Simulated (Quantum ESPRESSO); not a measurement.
Single-point calculation of Co

Co (2 atoms in the cell), computed with Kohn-Sham DFT of a periodic cell, PBE, SSSP 1.3 efficiency PBE, spin-polarised (Quantum ESPRESSO 7.5).

The structure derives from a Materials Project entry. The volume is scaled by 0.98.

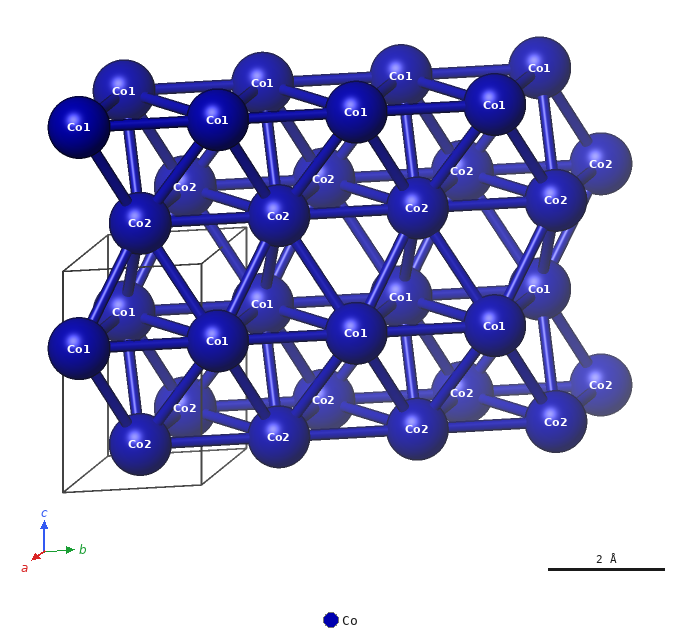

**Figure 1.** The input geometry (ball-and-stick view of the cell of the calculation, repeated 2 × 4 × 2, seen slightly off an axis; atoms are numbered from 1 in the order of the input). Near neighbours in the crystal (not all of them lie inside the picture): Co has 12 Co at 2.45 to 2.46 Å.

Input
```
&CONTROL
  calculation = 'scf'
  prefix = 'pwscf'
  outdir = './tmp'
  pseudo_dir = './pseudo'
  tprnfor = .true.
  tstress = .true.
  disk_io = 'nowf'
/
&SYSTEM
  ibrav = 0
  nat = 2
  ntyp = 1
  ecutwfc = 55
  ecutrho = 440
  nbnd = 28
  occupations = 'smearing'
  smearing = 'fd'
  degauss = 0.00367493
  nspin = 2
  starting_magnetization(1) = 0.1176
/
&ELECTRONS
  conv_thr = 4d-10
  electron_maxstep = 120
  mixing_beta = 0.3
/
ATOMIC_SPECIES
Co    58.9332 Co_pbe_v1.2.uspp.F.UPF
CELL_PARAMETERS angstrom
   2.4554087999    0.0000000000    0.0000000000
  -1.2277044000    2.1264463974    0.0000000000
   0.0000000000    0.0000000000    3.9941557227
ATOMIC_POSITIONS crystal
Co     0.6666666667    0.3333333333    0.7500000000
Co     0.3333333333    0.6666666667    0.2500000000
K_POINTS automatic
12 12 7 0 0 0
```

Launch command:
```bash
OMP_NUM_THREADS=2 pw.x -in pw.in > pw.out
```

The program's output
```
This program is part of the open-source Quantum ESPRESSO suite
     for quantum simulation of materials; please cite
         "P. Giannozzi et al., J. Phys.:Condens. Matter 21 395502 (2009);
         "P. Giannozzi et al., J. Phys.:Condens. Matter 29 465901 (2017);
         "P. Giannozzi et al., J. Chem. Phys. 152 154105 (2020);
          URL
     in publications or presentations arising from this work. More details at

     Message from routine setup:
     using ibrav=0 with symmetry is DISCOURAGED, use correct ibrav instead

     Subspace diagonalization in iterative solution of the eigenvalue problem:
     a serial algorithm will be used

     G-vector sticks info
     --------------------
     sticks:   dense  smooth     PW     G-vecs:    dense   smooth      PW
     Sum         649     313    109                21939     7715    1389

     Using Slab Decomposition

     bravais-lattice index     =            0
     lattice parameter (alat)  =       4.6401  a.u.
     unit-cell volume          =     140.7343 (a.u.)^3
     number of atoms/cell      =            2
     number of atomic types    =            1
     number of electrons       =        34.00
     number of Kohn-Sham states=           28
     kinetic-energy cutoff     =      55.0000  Ry
     charge density cutoff     =     440.0000  Ry
     scf convergence threshold =      4.0E-10
     mixing beta               =       0.3000
     number of iterations used =            8  plain     mixing
     Exchange-correlation= SLA  PW   PBE  PBE
                           (   1   4   3   4   0   0   0)

     celldm(1)=   4.640050  celldm(2)=   0.000000  celldm(3)=   0.000000
     celldm(4)=   0.000000  celldm(5)=   0.000000  celldm(6)=   0.000000

     crystal axes: (cart. coord. in units of alat)
               a(1) = (   1.000000   0.000000   0.000000 )
               a(2) = (  -0.500000   0.866025   0.000000 )
               a(3) = (   0.000000   0.000000   1.626676 )

     reciprocal axes: (cart. coord. in units 2 pi/alat)
               b(1) = (  1.000000  0.577350 -0.000000 )
               b(2) = (  0.000000  1.154701  0.000000 )
               b(3) = (  0.000000 -0.000000  0.614750 )

     PseudoPot. # 1 for Co read from file:
     Co_pbe_v1.2.uspp.F.UPF
     Pseudo is Ultrasoft + core correction, Zval = 17.0
     Generated by new atomic code, or converted to UPF format
     Using radial grid of  863 points,  6 beta functions with:
                l(1) =   0
                l(2) =   0
                l(3) =   1
                l(4) =   1
                l(5) =   2
                l(6) =   2
     Q(r) pseudized with  8 coefficients,  rinner =    1.200   1.200   1.200
                                                       1.200   1.200

     atomic species   valence    mass     pseudopotential
     Co               17.00    58.93320     Co( 1.00)

     Starting magnetic structure
     atomic species   magnetization
     Co              0.118

     24 Sym. Ops., with inversion, found (12 have fractional translation)

   Cartesian axes

     site n.     atom                  positions (alat units)
         1        Co     tau(   1) = (   0.5000000   0.2886751   1.2200074  )
         2        Co     tau(   2) = (  -0.0000000   0.5773503   0.4066691  )

     number of k points=    76  Fermi-Dirac smearing, width (Ry)=  0.0037
                       cart. coord. in units 2pi/alat
        k(    1) = (   0.0000000   0.0000000   0.0000000), wk =   0.0009921
        k(    2) = (   0.0000000   0.0000000   0.0878215), wk =   0.0019841
        k(    3) = (   0.0000000   0.0000000   0.1756430), wk =   0.0019841
        k(    4) = (   0.0000000   0.0000000   0.2634645), wk =   0.0019841
        k(    5) = (   0.0000000   0.0962250   0.0000000), wk =   0.0059524
        k(    6) = (   0.0000000   0.0962250   0.0878215), wk =   0.0119048
        k(    7) = (   0.0000000   0.0962250   0.1756430), wk =   0.0119048
        k(    8) = (   0.0000000   0.0962250   0.2634645), wk =   0.0119048
        k(    9) = (   0.0000000   0.1924501   0.0000000), wk =   0.0059524
        k(   10) = (   0.0000000   0.1924501   0.0878215), wk =   0.0119048
        k(   11) = (   0.0000000   0.1924501   0.1756430), wk =   0.0119048
        k(   12) = (   0.0000000   0.1924501   0.2634645), wk =   0.0119048
        k(   13) = (   0.0000000   0.2886751   0.0000000), wk =   0.0059524
        k(   14) = (   0.0000000   0.2886751   0.0878215), wk =   0.0119048
        k(   15) = (   0.0000000   0.2886751   0.1756430), wk =   0.0119048
        k(   16) = (   0.0000000   0.2886751   0.2634645), wk =   0.0119048
        k(   17) = (   0.0000000   0.3849002   0.0000000), wk =   0.0059524
        k(   18) = (   0.0000000   0.3849002   0.0878215), wk =   0.0119048
        k(   19) = (   0.0000000   0.3849002   0.1756430), wk =   0.0119048
        k(   20) = (   0.0000000   0.3849002   0.2634645), wk =   0.0119048
        k(   21) = (   0.0000000   0.4811252   0.0000000), wk =   0.0059524
        k(   22) = (   0.0000000   0.4811252   0.0878215), wk =   0.0119048
        k(   23) = (   0.0000000   0.4811252   0.1756430), wk =   0.0119048
        k(   24) = (   0.0000000   0.4811252   0.2634645), wk =   0.0119048
        k(   25) = (   0.0000000  -0.5773503   0.0000000), wk =   0.0029762
        k(   26) = (   0.0000000  -0.5773503   0.0878215), wk =   0.0059524
        k(   27) = (   0.0000000  -0.5773503   0.1756430), wk =   0.0059524
        k(   28) = (   0.0000000  -0.5773503   0.2634645), wk =   0.0059524
        k(   29) = (   0.0833333   0.1443376   0.0000000), wk =   0.0059524
        k(   30) = (   0.0833333   0.1443376   0.0878215), wk =   0.0119048
        k(   31) = (   0.0833333   0.1443376   0.1756430), wk =   0.0119048
        k(   32) = (   0.0833333   0.1443376   0.2634645), wk =   0.0119048
        k(   33) = (   0.0833333   0.2405626   0.0000000), wk =   0.0119048
        k(   34) = (   0.0833333   0.2405626   0.0878215), wk =   0.0238095
        k(   35) = (   0.0833333   0.2405626   0.1756430), wk =   0.0238095
        k(   36) = (   0.0833333   0.2405626   0.2634645), wk =   0.0238095
        k(   37) = (   0.0833333   0.3367877   0.0000000), wk =   0.0119048
        k(   38) = (   0.0833333   0.3367877   0.0878215), wk =   0.0238095
        k(   39) = (   0.0833333   0.3367877   0.1756430), wk =   0.0238095
        k(   40) = (   0.0833333   0.3367877   0.2634645), wk =   0.0238095
        k(   41) = (   0.0833333   0.4330127   0.0000000), wk =   0.0119048
        k(   42) = (   0.0833333   0.4330127   0.0878215), wk =   0.0238095
        k(   43) = (   0.0833333   0.4330127   0.1756430), wk =   0.0238095
        k(   44) = (   0.0833333   0.4330127   0.2634645), wk =   0.0238095
        k(   45) = (   0.0833333   0.5292377   0.0000000), wk =   0.0119048
        k(   46) = (   0.0833333   0.5292377   0.0878215), wk =   0.0238095
        k(   47) = (   0.0833333   0.5292377   0.1756430), wk =   0.0238095
        k(   48) = (   0.0833333   0.5292377   0.2634645), wk =   0.0238095
        k(   49) = (   0.1666667   0.2886751   0.0000000), wk =   0.0059524
        k(   50) = (   0.1666667   0.2886751   0.0878215), wk =   0.0119048
        k(   51) = (   0.1666667   0.2886751   0.1756430), wk =   0.0119048
        k(   52) = (   0.1666667   0.2886751   0.2634645), wk =   0.0119048
        k(   53) = (   0.1666667   0.3849002   0.0000000), wk =   0.0119048
        k(   54) = (   0.1666667   0.3849002   0.0878215), wk =   0.0238095
        k(   55) = (   0.1666667   0.3849002   0.1756430), wk =   0.0238095
        k(   56) = (   0.1666667   0.3849002   0.2634645), wk =   0.0238095
        k(   57) = (   0.1666667   0.4811252   0.0000000), wk =   0.0119048
        k(   58) = (   0.1666667   0.4811252   0.0878215), wk =   0.0238095
        k(   59) = (   0.1666667   0.4811252   0.1756430), wk =   0.0238095
        k(   60) = (   0.1666667   0.4811252   0.2634645), wk =   0.0238095
        k(   61) = (   0.1666667   0.5773503   0.0000000), wk =   0.0059524
        k(   62) = (   0.1666667   0.5773503   0.0878215), wk =   0.0119048
        k(   63) = (   0.1666667   0.5773503   0.1756430), wk =   0.0119048
        k(   64) = (   0.1666667   0.5773503   0.2634645), wk =   0.0119048
        k(   65) = (   0.2500000   0.4330127   0.0000000), wk =   0.0059524
        k(   66) = (   0.2500000   0.4330127   0.0878215), wk =   0.0119048
        k(   67) = (   0.2500000   0.4330127   0.1756430), wk =   0.0119048
        k(   68) = (   0.2500000   0.4330127   0.2634645), wk =   0.0119048
        k(   69) = (   0.2500000   0.5292377   0.0000000), wk =   0.0119048
        k(   70) = (   0.2500000   0.5292377   0.0878215), wk =   0.0238095
        k(   71) = (   0.2500000   0.5292377   0.1756430), wk =   0.0238095
        k(   72) = (   0.2500000   0.5292377   0.2634645), wk =   0.0238095
        k(   73) = (   0.3333333   0.5773503   0.0000000), wk =   0.0019841
        k(   74) = (   0.3333333   0.5773503   0.0878215), wk =   0.0039683
        k(   75) = (   0.3333333   0.5773503   0.1756430), wk =   0.0039683
        k(   76) = (   0.3333333   0.5773503   0.2634645), wk =   0.0039683

     Dense  grid:    21939 G-vectors     FFT dimensions: (  32,  32,  54)

     Smooth grid:     7715 G-vectors     FFT dimensions: (  24,  24,  36)

     Check: negative core charge=   -0.000039
     Generating pointlists ...
     new r_m :   0.4114 (alat units)  1.9091 (a.u.) for type    1

     Initial potential from superposition of free atoms

     starting charge      32.0000, renormalised to      34.0000
     Starting wfcs are   26 randomized atomic wfcs +    2 random wfcs

     Self-consistent Calculation

     iteration #  1     ecut=    55.00 Ry     beta= 0.30
     Davidson diagonalization with overlap
     ethr =  1.00E-02,  avg # of iterations =  4.6

     total energy              =    -594.04420103 Ry
     estimated scf accuracy    <      13.85052038 Ry

     total magnetization       =     2.10 Bohr mag/cell
     absolute magnetization    =     2.15 Bohr mag/cell

     iteration #  2     ecut=    55.00 Ry     beta= 0.30
     Davidson diagonalization with overlap
     ethr =  1.00E-02,  avg # of iterations =  2.0

     total energy              =    -596.89838586 Ry
     estimated scf accuracy    <       0.43574096 Ry

     total magnetization       =     3.11 Bohr mag/cell
     absolute magnetization    =     3.27 Bohr mag/cell

     iteration #  3     ecut=    55.00 Ry     beta= 0.30
     Davidson diagonalization with overlap
     ethr =  1.28E-03,  avg # of iterations =  1.2

     total energy              =    -596.97671180 Ry
     estimated scf accuracy    <       0.00752526 Ry

     total magnetization       =     3.20 Bohr mag/cell
     absolute magnetization    =     3.39 Bohr mag/cell

     iteration #  4     ecut=    55.00 Ry     beta= 0.30
     Davidson diagonalization with overlap
     ethr =  2.21E-05,  avg # of iterations =  3.3

     total energy              =    -596.97803577 Ry
     estimated scf accuracy    <       0.00230663 Ry

     total magnetization       =     3.21 Bohr mag/cell
     absolute magnetization    =     3.43 Bohr mag/cell

     iteration #  5     ecut=    55.00 Ry     beta= 0.30
     Davidson diagonalization with overlap
     ethr =  6.78E-06,  avg # of iterations =  2.1

     total energy              =    -596.97861811 Ry
     estimated scf accuracy    <       0.00050700 Ry

     total magnetization       =     3.22 Bohr mag/cell
     absolute magnetization    =     3.52 Bohr mag/cell

     iteration #  6     ecut=    55.00 Ry     beta= 0.30
     Davidson diagonalization with overlap
     ethr =  1.49E-06,  avg # of iterations =  1.1

     total energy              =    -596.97871770 Ry
     estimated scf accuracy    <       0.00018456 Ry

     total magnetization       =     3.23 Bohr mag/cell
     absolute magnetization    =     3.53 Bohr mag/cell

     iteration #  7     ecut=    55.00 Ry     beta= 0.30
     Davidson diagonalization with overlap
     ethr =  5.43E-07,  avg # of iterations =  1.9

     total energy              =    -596.97879782 Ry
     estimated scf accuracy    <       0.00002102 Ry

     total magnetization       =     3.24 Bohr mag/cell
     absolute magnetization    =     3.58 Bohr mag/cell

     iteration #  8     ecut=    55.00 Ry     beta= 0.30
     Davidson diagonalization with overlap
     ethr =  6.18E-08,  avg # of iterations =  1.2

     total energy              =    -596.97880152 Ry
     estimated scf accuracy    <       0.00000326 Ry

     total magnetization       =     3.25 Bohr mag/cell
     absolute magnetization    =     3.59 Bohr mag/cell

     iteration #  9     ecut=    55.00 Ry     beta= 0.30
     Davidson diagonalization with overlap
     ethr =  9.58E-09,  avg # of iterations =  1.2

     total energy              =    -596.97880237 Ry
     estimated scf accuracy    <       0.00000058 Ry

     total magnetization       =     3.25 Bohr mag/cell
     absolute magnetization    =     3.59 Bohr mag/cell

     iteration # 10     ecut=    55.00 Ry     beta= 0.30
     Davidson diagonalization with overlap
     ethr =  1.71E-09,  avg # of iterations =  1.5

     total energy              =    -596.97880253 Ry
     estimated scf accuracy    <       0.00000004 Ry

     total magnetization       =     3.25 Bohr mag/cell
     absolute magnetization    =     3.59 Bohr mag/cell

     iteration # 11     ecut=    55.00 Ry     beta= 0.30
     Davidson diagonalization with overlap
     ethr =  1.32E-10,  avg # of iterations =  1.5

     total energy              =    -596.97880256 Ry
     estimated scf accuracy    <          3.7E-09 Ry

     total magnetization       =     3.25 Bohr mag/cell
     absolute magnetization    =     3.59 Bohr mag/cell

     iteration # 12     ecut=    55.00 Ry     beta= 0.30
     Davidson diagonalization with overlap
     ethr =  1.10E-11,  avg # of iterations =  1.5

     Magnetic moment per site  (integrated on atomic sphere of radius R)
     atom   1 (R=0.411)  charge= 15.5704  magn=  1.7040
     atom   2 (R=0.411)  charge= 15.5704  magn=  1.7040

     End of self-consistent calculation

     Number of k-points >= 100: set verbosity='high' to print the bands.

     the Fermi energy is    19.3891 ev

!    total energy              =    -596.97880258 Ry
     estimated scf accuracy    <          9.7E-11 Ry
     smearing contrib. (-TS)   =      -0.00109538 Ry
     internal energy E=F+TS    =    -596.97770721 Ry

     The total energy is F=E-TS. E is the sum of the following terms:
     one-electron contribution =    -300.57876381 Ry
     hartree contribution      =     173.37595305 Ry
     xc contribution           =     -65.42380810 Ry
     ewald contribution        =    -404.35108834 Ry

     total magnetization       =     3.25 Bohr mag/cell
     absolute magnetization    =     3.59 Bohr mag/cell

     convergence has been achieved in  12 iterations

     Forces acting on atoms (cartesian axes, Ry/au):

     atom    1 type  1   force =    -0.00000000   -0.00000000    0.00000000
     atom    2 type  1   force =    -0.00000000    0.00000000    0.00000000

     Total force =     0.000000     Total SCF correction =     0.000000

     Computing stress (Cartesian axis) and pressure

          total   stress  (Ry/bohr**3)                   (kbar)     P=       98.32
   0.00073542   0.00000000   0.00000000          108.18        0.00        0.00
   0.00000000   0.00073542   0.00000000            0.00      108.18        0.00
   0.00000000   0.00000000   0.00053434            0.00        0.00       78.60

=------------------------------------------------------------------------------=
   JOB DONE.
=------------------------------------------------------------------------------=
```

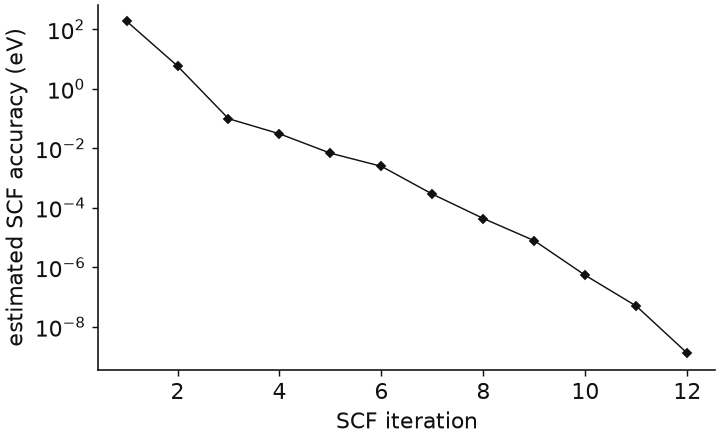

**Figure 2.** Convergence of the self-consistent field: estimated SCF accuracy against the iteration. The field takes 12 iterations in all.

Key numbers

| quantity | value |
| --- | --- |
| outcome | converged |
| space group (tolerance 0.01 Å) | P6₃/mmc (194) |
| electrons treated | 34 |
| free energy | −8122.3104 eV |
| Fermi energy | 19.389 eV |
| gap on the k-point mesh | none (metallic) |
| net moment of the cell | 3.25 μB |
| integrated absolute moment | 3.59 μB |
| pressure | 9.83 GPa |
| largest force (length of the vector) | under 0.001 eV/Å |
| hardware | 2 threads of Intel Xeon (Granite Rapids), 16 GiB of memory available, shared host |
| wall time | 86 s (CPU time 2.8 min) |
| peak memory | 0.19 GiB |

Remarks

The cell is under a pressure of 9.8 GPa at this level, so it is not at its equilibrium volume.
